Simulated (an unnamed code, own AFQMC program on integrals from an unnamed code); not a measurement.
# SiNH5 (singlet): quantum Monte Carlo beside coupled cluster at distance N1–H4 along a hydrogen transfer = 1.284 Å, cc-pVDZ

How near does AFQMC come to the top of the ladder for SiNH5 (singlet)?

Computed with the unnamed code, Gaussian basis, and an in-house AFQMC program on its integrals; all values are calculated. Level: cc-pVDZ, frozen cores.

Plan: CCSD(T) on RHF; PBE (unrestricted); CCSDT(Q) on RHF; CCSD(T) on RHF; r2SCAN (unrestricted); PBE0 (unrestricted); CCSD(T) on RHF; B3LYP (unrestricted); PBE (unrestricted); r2SCAN (unrestricted); PBE0 (unrestricted); wB97M-V (unrestricted); B2PLYP (unrestricted); B3LYP (unrestricted); wB97M-V (unrestricted); B2PLYP (unrestricted); Phaseless AFQMC, CISD trial on RHF; Phaseless AFQMC, single-determinant trial on RHF; UHF; CCSD(T) on UHF; CCSDT(Q) on UHF; Phaseless AFQMC, CISD trial on UHF; Phaseless AFQMC, single-determinant trial on UHF.

1 further run of the same task is left out (it didn't finish).

## (1) The system

The geometry derives from fragments relaxed apart (PBE0/def2-TZVP) and kept rigid, so it is no stationary point. A hydrogen atom is moved between rigid fragments.

7 atoms, charge 0, spin multiplicity 1.

Atoms are counted from 1 here; the program's logs count them from 0.

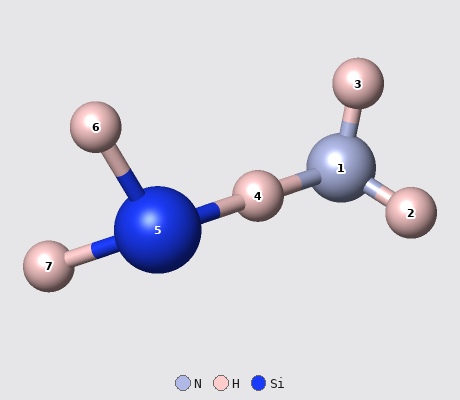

The geometry (nitrogen light blue, hydrogen pink, silicon blue); atoms are numbered from 1 in the order of the file.

Geometry (Å):

```tsv
atom	x (Å)	y (Å)	z (Å)
N1	-1.8503	0.0253	-0.0188
H2	-2.1475	0.9931	-0.0188
H3	-2.1475	-0.3770	0.8614
H4	-0.5663	0.0253	-0.0188
Si5	0.9827	0.0253	-0.0188
H6	1.5949	-0.8490	1.0712
H7	1.5949	-0.8490	-1.1088
```

## (2) CCSD(T) on RHF

in.yaml reads:

```yaml
crystal:
  periodic: [false, false, false]
  atoms:
    - {symbol: N, position_ang: [-1.850259, 0.025300, -0.018825]}
    - {symbol: H, position_ang: [-2.147538, 0.993134, -0.018825]}
    - {symbol: H, position_ang: [-2.147538, -0.376999, 0.861435]}
    - {symbol: H, position_ang: [-0.566259, 0.025300, -0.018825]}
    - {symbol: Si, position_ang: [0.982741, 0.025300, -0.018825]}
    - {symbol: H, position_ang: [1.594922, -0.848984, 1.071187]}
    - {symbol: H, position_ang: [1.594922, -0.848984, -1.108837]}
basis:
  gaussian: {orbitals: cc-pVDZ}
magnetization: {spin_polarized: false}
correlation: {method: ccsd_t, electrons: outside_noble_gas, hamiltonian_folder: ham}
```

Launch:

```
dft run in.yaml --threads 1 --pin off --events-out ev --progress --plain --max-ram 16896MiB --backend cuda --devices 0, --max-vram 18GiB
```

The program printed (excerpt; [...] marks lines left out):

```text
Functional definition: HF
  name "HF"
  cite "Fock, Z. Phys. 61, 126 (1930) doi:10.1007/BF01340294"
  parent pbe
[...]
534 factors; integrals over basis functions are off by at most 1.3e-3 eV
[...]
mean field -9418.55370296 eV, -346.1254644588 hartree, gradient 2.6e-6 eV, S^2 0.000000; 0 other end points of the search recorded, 0 dependent functions left out; unrestricted orbitals would lower it
6 core orbitals not correlated: weight in the atoms' cores, before any rotation towards them, 1.000 or more for the frozen orbitals, at most 0.000 for the correlated occupied ones
reference -9418.55370296 eV, -346.1254644588 hartree; 7, 7 occupied and 44, 44 virtual orbitals, 534 factors
second order -8.22810673 eV of doubles, -0.00000000 eV of singles
cycle   1  -8.87894759 eV  change   -6.5e-1 eV  update   8.8e-2
[...]
cycle  13  -9.33990280 eV  change   -1.5e-5 eV  update   1.4e-5
perturbative correction -0.31688825 eV, -0.0116454283 hartree
Total energy: -9428.21049401 eV, -346.4803449843 hartree
```

Wall time 3.3 s (1 × NVIDIA H100 80GB HBM3 with 1 thread of AMD EPYC 7R13 (Zen 3), shared host); peak host memory 1.6 GiB.

From the report: correlation -9.6568 eV; T1 0.020; largest double amplitude 0.16.

This run also writes the integrals to the folder ham.

## (3) PBE (unrestricted)

in.yaml: that of step 2 with these lines changed.

```diff
@@ -12,3 +12,4 @@
   gaussian: {orbitals: cc-pVDZ}
-magnetization: {spin_polarized: false}
-correlation: {method: ccsd_t, electrons: outside_noble_gas, hamiltonian_folder: ham}
+magnetization: {spin_polarized: true, initial_magnetization: 0}
+hamiltonian: {xc: {name: PBE}}
+output: {orbitals: {seedname: orbitals}}
```

Launch:

```
dft run in.yaml --threads 1 --pin off --events-out ev --progress --plain --max-ram 5632MiB --backend cpu
```

The program printed (excerpt; [...] marks lines left out):

```text
Functional definition: PBE
  name "PBE"
  cite "Perdew, Burke & Ernzerhof, Phys. Rev. Lett. 77, 3865 (1996) doi:10.1103/PhysRevLett.77.3865"
  parent pbe
[...]
726 factors; their error is unknown
[...]
mean field -9439.24567187 eV, -346.8858802908 hartree, gradient 1.5e-6 eV, S^2 0.079729; 6 other end points of the search recorded, 0 dependent functions left out
reference -9439.24570601 eV, -346.8858815452 hartree; 13, 13 occupied and 44, 44 virtual orbitals, 726 factors
Total energy: -9439.24570601 eV, -346.8858815452 hartree
```

Run time: 4.1 s. Hardware: 1 thread of AMD EPYC 7R13 (Zen 3), shared host; peak memory 1.6 GiB.

From the report: ⟨S²⟩ of the determinant 0.080 (pure singlet: 0.00).

## (4) CCSDT(Q) on RHF

in.yaml: that of step 3 with these lines changed.

```diff
@@ -12,4 +12,3 @@
   gaussian: {orbitals: cc-pVDZ}
-magnetization: {spin_polarized: true, initial_magnetization: 0}
-hamiltonian: {xc: {name: PBE}}
-output: {orbitals: {seedname: orbitals}}
+magnetization: {spin_polarized: false}
+correlation: {method: ccsdt_q, electrons: outside_noble_gas}
```

Launch:

```
dft run in.yaml --threads 1 --pin off --events-out ev --progress --plain --max-ram 16896MiB --backend cuda --devices 0, --max-vram 18GiB
```

The program printed (excerpt; [...] marks lines left out):

```text
Functional definition: HF
  name "HF"
  cite "Fock, Z. Phys. 61, 126 (1930) doi:10.1007/BF01340294"
  parent pbe
[...]
1097 factors; integrals over basis functions are off by at most 1.8e-7 eV
[...]
mean field -9418.55374840 eV, -346.1254661285 hartree, gradient 2.6e-6 eV, S^2 0.000000; 0 other end points of the search recorded, 0 dependent functions left out; unrestricted orbitals would lower it
[...]
reference -9418.55374840 eV, -346.1254661285 hartree; 7, 7 occupied and 44, 44 virtual orbitals, 1097 factors
second order -8.22815694 eV of doubles, -0.00000000 eV of singles
cycle   1  -8.87893852 eV  change   -6.5e-1 eV  update   9.9e-2
[...]
cycle  22  -9.70161073 eV  change   -1.4e-6 eV  update   9.1e-7
perturbative correction -0.03204659 eV, -0.0011776906 hartree
Total energy: -9428.28740572 eV, -346.4831714376 hartree
```

Wall time 2.8 s (1 × NVIDIA H100 80GB HBM3 with 1 thread of AMD EPYC 7R13 (Zen 3), shared host); peak host memory 1.6 GiB.

From the report: correlation -9.7337 eV; T1 0.023; largest double amplitude 0.22.

## (5) CCSD(T) on RHF

in.yaml: that of step 4 with these lines changed.

```diff
@@ -11,4 +11,4 @@
 basis:
-  gaussian: {orbitals: cc-pVDZ}
+  gaussian: {orbitals: def2-TZVPP}
 magnetization: {spin_polarized: false}
-correlation: {method: ccsdt_q, electrons: outside_noble_gas}
+correlation: {method: ccsd_t, electrons: outside_noble_gas}
```

The command is unchanged.

The program printed (excerpt; [...] marks lines left out):

```text
Functional definition: HF
  name "HF"
  cite "Fock, Z. Phys. 61, 126 (1930) doi:10.1007/BF01340294"
  parent pbe
[...]
819 factors; integrals over basis functions are off by at most 1.1e-3 eV
[...]
mean field -9419.43364839 eV, -346.1578018569 hartree, gradient 1.1e-6 eV, S^2 0.000000; 0 other end points of the search recorded, 0 dependent functions left out; unrestricted orbitals would lower it
[...]
reference -9419.43364839 eV, -346.1578018569 hartree; 7, 7 occupied and 130, 130 virtual orbitals, 819 factors
second order -10.18753770 eV of doubles, -0.00000000 eV of singles
cycle   1  -10.64223035 eV  change   -4.5e-1 eV  update   9.1e-2
[...]
cycle  14  -11.11603699 eV  change   -1.2e-6 eV  update   9.0e-6
perturbative correction -0.48943774 eV, -0.0179865053 hartree
Total energy: -9431.03912312 eV, -346.5842951868 hartree
```

It took 2.3 s on 1 × NVIDIA H100 80GB HBM3 with 1 thread of AMD EPYC 7R13 (Zen 3), shared host; peak host memory 1.6 GiB.

From the report: correlation -11.6055 eV; T1 0.019; largest double amplitude 0.14.

## (6) r2SCAN (unrestricted)

in.yaml: that of step 5 with these lines changed.

```diff
@@ -11,4 +11,4 @@
 basis:
-  gaussian: {orbitals: def2-TZVPP}
-magnetization: {spin_polarized: false}
-correlation: {method: ccsd_t, electrons: outside_noble_gas}
+  gaussian: {orbitals: cc-pVDZ}
+magnetization: {spin_polarized: true, initial_magnetization: 0}
+hamiltonian: {xc: {name: r2SCAN}}
```

Launch:

```
dft run in.yaml --threads 1 --pin off --events-out ev --progress --plain --max-ram 5632MiB --backend cpu
```

The program printed (excerpt; [...] marks lines left out):

```text
Functional definition: r2SCAN
  name "r2SCAN"
  cite "Furness, Kaplan, Ning, Perdew & Sun, J. Phys. Chem. Lett. 11, 8208 (2020) doi:10.1021/acs.jpclett.0c02405"
  cite "Furness, Kaplan, Ning, Perdew & Sun, J. Phys. Chem. Lett. 11, 9248 (2020) doi:10.1021/acs.jpclett.0c03077"
  parent r2scan
[...]
726 factors; their error is unknown
[...]
mean field -9443.62569521 eV, -347.0468431797 hartree, gradient 2.1e-5 eV, S^2 0.418312; 4 other end points of the search recorded, 0 dependent functions left out
reference -9443.62570559 eV, -347.0468435609 hartree; 13, 13 occupied and 44, 44 virtual orbitals, 726 factors
Total energy: -9443.62570559 eV, -347.0468435609 hartree
```

Run time: 4.5 s. Hardware: 1 thread of AMD EPYC 7R13 (Zen 3), shared host; peak memory 1.6 GiB.

From the report: ⟨S²⟩ of the determinant 0.418 (pure singlet: 0.00).

## (7) PBE0 (unrestricted)

in.yaml: that of step 6 with these lines changed.

```diff
@@ -13,2 +13,3 @@
 magnetization: {spin_polarized: true, initial_magnetization: 0}
-hamiltonian: {xc: {name: r2SCAN}}
+hamiltonian: {xc: {name: PBE0}}
+output: {orbitals: {seedname: orbitals}}
```

The command is unchanged.

The program printed (excerpt; [...] marks lines left out):

```text
Functional definition: PBE0
  name "PBE0"
  cite "Adamo & Barone, J. Chem. Phys. 110, 6158 (1999) doi:10.1063/1.478522"
  cite "Perdew, Burke & Ernzerhof, Phys. Rev. Lett. 77, 3865 (1996) doi:10.1103/PhysRevLett.77.3865"
  parent pbe
[...]
534 factors; integrals over basis functions are off by at most 1.3e-3 eV
[...]
mean field -9440.03130451 eV, -346.9147517579 hartree, gradient 1.3e-5 eV, S^2 0.402558; 3 other end points of the search recorded, 0 dependent functions left out
reference -9440.03133016 eV, -346.9147527005 hartree; 13, 13 occupied and 44, 44 virtual orbitals, 534 factors
Total energy: -9440.03133016 eV, -346.9147527005 hartree
```

Run time: 2.5 s. Hardware: 1 thread of AMD EPYC 7R13 (Zen 3), shared host; peak memory 1.6 GiB.

From the report: ⟨S²⟩ of the determinant 0.403 (pure singlet: 0.00).

## (8) CCSD(T) on RHF

in.yaml: that of step 7 with these lines changed.

```diff
@@ -11,5 +11,4 @@
 basis:
-  gaussian: {orbitals: cc-pVDZ}
-magnetization: {spin_polarized: true, initial_magnetization: 0}
-hamiltonian: {xc: {name: PBE0}}
-output: {orbitals: {seedname: orbitals}}
+  gaussian: {orbitals: "def2-QZVPP.json"}
+magnetization: {spin_polarized: false}
+correlation: {method: ccsd_t, electrons: outside_noble_gas}
```

Launch:

```
dft run in.yaml --threads 1 --pin off --events-out ev --progress --plain --max-ram 16896MiB --backend cuda --devices 0, --max-vram 18GiB
```

The program printed (excerpt; [...] marks lines left out):

```text
Functional definition: HF
  name "HF"
  cite "Fock, Z. Phys. 61, 126 (1930) doi:10.1007/BF01340294"
  parent pbe
[...]
1630 factors; integrals over basis functions are off by at most 8.7e-4 eV
[...]
mean field -9419.75566636 eV, -346.1696357991 hartree, gradient 3.0e-6 eV, S^2 0.000000; 0 other end points of the search recorded, 0 dependent functions left out; unrestricted orbitals would lower it
[...]
reference -9419.75566636 eV, -346.1696357991 hartree; 7, 7 occupied and 264, 264 virtual orbitals, 1630 factors
second order -10.86142992 eV of doubles, -0.00000000 eV of singles
cycle   1  -11.15529813 eV  change   -2.9e-1 eV  update   9.2e-2
[...]
cycle  14  -11.63936854 eV  change   -5.2e-6 eV  update   1.0e-5
perturbative correction -0.54060167 eV, -0.0198667449 hartree
Total energy: -9431.93563658 eV, -346.6172414485 hartree
```

Wall time 3 s (1 × NVIDIA H100 80GB HBM3 with 1 thread of AMD EPYC 7R13 (Zen 3), shared host); peak host memory 1.6 GiB.

From the report: correlation -12.1800 eV; T1 0.020; largest double amplitude 0.13.

## (9) B3LYP (unrestricted)

in.yaml: that of step 8 with these lines changed.

```diff
@@ -11,4 +11,4 @@
 basis:
-  gaussian: {orbitals: "def2-QZVPP.json"}
-magnetization: {spin_polarized: false}
-correlation: {method: ccsd_t, electrons: outside_noble_gas}
+  gaussian: {orbitals: cc-pVDZ}
+magnetization: {spin_polarized: true, initial_magnetization: 0}
+hamiltonian: {xc: {name: B3LYP}}
```

Launch:

```
dft run in.yaml --threads 1 --pin off --events-out ev --progress --plain --max-ram 5632MiB --backend cpu
```

The program printed (excerpt; [...] marks lines left out):

```text
Functional definition: B3LYP
  name "B3LYP"
  cite "Stephens, Devlin, Chabalowski & Frisch, J. Phys. Chem. 98, 11623 (1994) doi:10.1021/j100096a001"
  cite "Becke, Phys. Rev. A 38, 3098 (1988) doi:10.1103/PhysRevA.38.3098"
  cite "Lee, Yang & Parr, Phys. Rev. B 37, 785 (1988) doi:10.1103/PhysRevB.37.785"
  cite "Vosko, Wilk & Nusair, Can. J. Phys. 58, 1200 (1980) doi:10.1139/p80-159"
[...]
534 factors; integrals over basis functions are off by at most 1.3e-3 eV
[...]
mean field -9445.97637270 eV, -347.1332289841 hartree, gradient 1.0e-5 eV, S^2 0.234992; 3 other end points of the search recorded, 0 dependent functions left out
reference -9445.97660716 eV, -347.1332376004 hartree; 13, 13 occupied and 44, 44 virtual orbitals, 534 factors
Total energy: -9445.97660716 eV, -347.1332376004 hartree
```

Run time: 2.7 s. Hardware: 1 thread of AMD EPYC 7R13 (Zen 3), shared host; peak memory 1.6 GiB.

From the report: ⟨S²⟩ of the determinant 0.235 (pure singlet: 0.00).

## (10) PBE (unrestricted)

in.yaml: that of step 9 with these lines changed.

```diff
@@ -11,4 +11,5 @@
 basis:
-  gaussian: {orbitals: cc-pVDZ}
+  gaussian: {orbitals: def2-TZVP}
 magnetization: {spin_polarized: true, initial_magnetization: 0}
-hamiltonian: {xc: {name: B3LYP}}
+hamiltonian: {xc: {name: PBE}}
+output: {orbitals: {seedname: orbitals}}
```

Same command.

The program printed (excerpt; [...] marks lines left out):

```text
Functional definition: PBE
  name "PBE"
  cite "Perdew, Burke & Ernzerhof, Phys. Rev. Lett. 77, 3865 (1996) doi:10.1103/PhysRevLett.77.3865"
  parent pbe
[...]
627 factors; their error is unknown
[...]
mean field -9440.30810934 eV, -346.9249241477 hartree, gradient 2.4e-6 eV, S^2 0.035067; 6 other end points of the search recorded, 0 dependent functions left out
reference -9440.30814493 eV, -346.9249254554 hartree; 13, 13 occupied and 85, 85 virtual orbitals, 627 factors
Total energy: -9440.30814493 eV, -346.9249254554 hartree
```

It took 6.5 s on 1 thread of AMD EPYC 7R13 (Zen 3), shared host; peak memory 1.6 GiB.

From the report: ⟨S²⟩ of the determinant 0.035 (pure singlet: 0.00).

## (11) r2SCAN (unrestricted)

in.yaml: that of step 10 with these lines changed.

```diff
@@ -13,3 +13,2 @@
 magnetization: {spin_polarized: true, initial_magnetization: 0}
-hamiltonian: {xc: {name: PBE}}
-output: {orbitals: {seedname: orbitals}}
+hamiltonian: {xc: {name: r2SCAN}}
```

Launched as before.

The program printed (excerpt; [...] marks lines left out):

```text
Functional definition: r2SCAN
  name "r2SCAN"
  cite "Furness, Kaplan, Ning, Perdew & Sun, J. Phys. Chem. Lett. 11, 8208 (2020) doi:10.1021/acs.jpclett.0c02405"
  cite "Furness, Kaplan, Ning, Perdew & Sun, J. Phys. Chem. Lett. 11, 9248 (2020) doi:10.1021/acs.jpclett.0c03077"
  parent r2scan
[...]
627 factors; their error is unknown
[...]
mean field -9444.57117024 eV, -347.0815887460 hartree, gradient 3.4e-5 eV, S^2 0.418605; 3 other end points of the search recorded, 0 dependent functions left out
reference -9444.57118360 eV, -347.0815892369 hartree; 13, 13 occupied and 85, 85 virtual orbitals, 627 factors
Total energy: -9444.57118360 eV, -347.0815892369 hartree
```

Wall time 6.5 s (1 thread of AMD EPYC 7R13 (Zen 3), shared host); peak memory 1.6 GiB.

From the report: ⟨S²⟩ of the determinant 0.419 (pure singlet: 0.00).

(Continued in part 2 of 3.)
